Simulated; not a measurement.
Single-point calculation of BSiH4OF

The run: single-point calculation of BSiH4OF. Method and program: RKS wB97M-V/def2-TZVPP.

The geometry comes from this level: PBE0-D4/def2-TZVP.

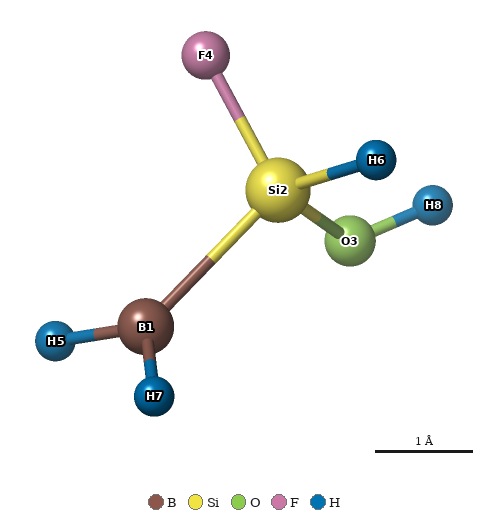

*The structure (ball-and-stick view, seen at a tilt; atoms are numbered from 1 in the order of the input).*

Bond lengths as drawn: B–H 1.20 Å, B–Si 2.01 Å, F–Si 1.60 Å, H–O 0.96 Å, H–Si 1.49 Å and O–Si 1.64 Å.

### Input
```yaml
crystal:
  periodic: [false, false, false]
  atoms:
    - {symbol: B, position_ang: [-0.104181, 0.981657, -0.224947]}
    - {symbol: Si, position_ang: [0.591249, -0.906035, -0.224835]}
    - {symbol: O, position_ang: [-0.179479, -1.639164, 1.022348]}
    - {symbol: F, position_ang: [0.214516, -1.603257, -1.619780]}
    - {symbol: H, position_ang: [-1.245931, 1.191097, -0.509242]}
    - {symbol: H, position_ang: [2.059792, -1.105282, -0.094319]}
    - {symbol: H, position_ang: [0.575771, 1.919389, 0.069098]}
    - {symbol: H, position_ang: [0.183936, -2.451970, 1.376916]}
basis:
  gaussian: {orbitals: def2-TZVPP}
hamiltonian: {xc: {name: wB97M-V}}
```

Run on 2 threads of Arm Neoverse V1, 23 GiB of memory available, shared host.

Command:
```bash
dft run in.yaml --threads 2 --pin off --events-out ev --progress --plain --max-ram 4352MiB
```

### Output
```
Functional definition: wB97M-V
  name "wB97M-V"
  cite "Mardirossian & Head-Gordon, J. Chem. Phys. 144, 214110 (2016) doi:10.1063/1.4952647"
  cite "Becke, J. Chem. Phys. 107, 8554 (1997) doi:10.1063/1.475007"
  cite "Vydrov & Van Voorhis, J. Chem. Phys. 133, 244103 (2010) doi:10.1063/1.3521275"
  # Of w^i u^j: cxij and so on, Table III.
  parameter omega = 0.3/bohr
  parameter cx = 0.15
  parameter cx01 = 1.007
  parameter cx10 = 0.259
  parameter css00 = 0.443
  parameter css04 = -1.437
  parameter css10 = -4.535
  parameter css20 = -3.390
  parameter css43 = 4.278
  parameter cos00 = 1.000
  parameter cos10 = 1.358
  parameter cos20 = 2.924
  parameter cos21 = -8.812
  parameter cos60 = -1.390
  parameter cos61 = 9.142
  parameter b = 6.0
  parameter c = 0.01
  gx(w, u) = 1 - cx + cx01*u + cx10*w
  gss(w, u) = css00 + css04*u^4 + css10*w + css20*w^2 + css43*w^4*u^3
  gos(w, u) = cos00 + cos10*w + (cos20 + cos21*u)*w^2 + (cos60 + cos61*u)*w^6
  exchange = spin_sum(e_x_unif_sr(omega)*gx(b97_w, b97_u_x)) + cx*exact_x_sr(omega) + exact_x_lr(omega)
  correlation = spin_sum(e_c_pw_mod_same_spin*gss(b97_w, b97_u_same))
      + integral(e_c_pw_mod_opposite_spin*gos(b97_w_opposite, b97_u_opposite)) + vv10(b, c)
1003 factors; their error is unknown
236 factors; integrals over basis functions are off by at most 1.2e-5 eV
mean field evaluation 1: about -13380.8140 eV, gradient 5.3e1 eV
mean field evaluation 2: about -13379.9147 eV, gradient 6.1e1 eV
mean field evaluation 4: about -13385.2487 eV, gradient 1.2e0 eV
mean field evaluation 8: about -13385.2633 eV, gradient 3.3e-2 eV
mean field evaluation 16: about -13385.2633 eV, gradient 2.2e-5 eV
mean field -13385.26331844 eV, -491.8993540952 hartree, gradient 2.2e-5 eV, S^2 0.000000; 0 other end points of the search recorded, 0 dependent functions left out
reference -13385.26336967 eV, -491.8993559779 hartree; 20, 20 occupied and 171, 171 virtual orbitals, 1003 factors
Total energy: -13385.26336967 eV, -491.8993559779 hartree
```

### Results in brief

```csv
quantity,value
outcome,converged
total energy,−13385.2634 eV
SCF solution under orbital rotations,stable
wall time,8 s (CPU time 16 s)
peak memory,0.5 GiB
```
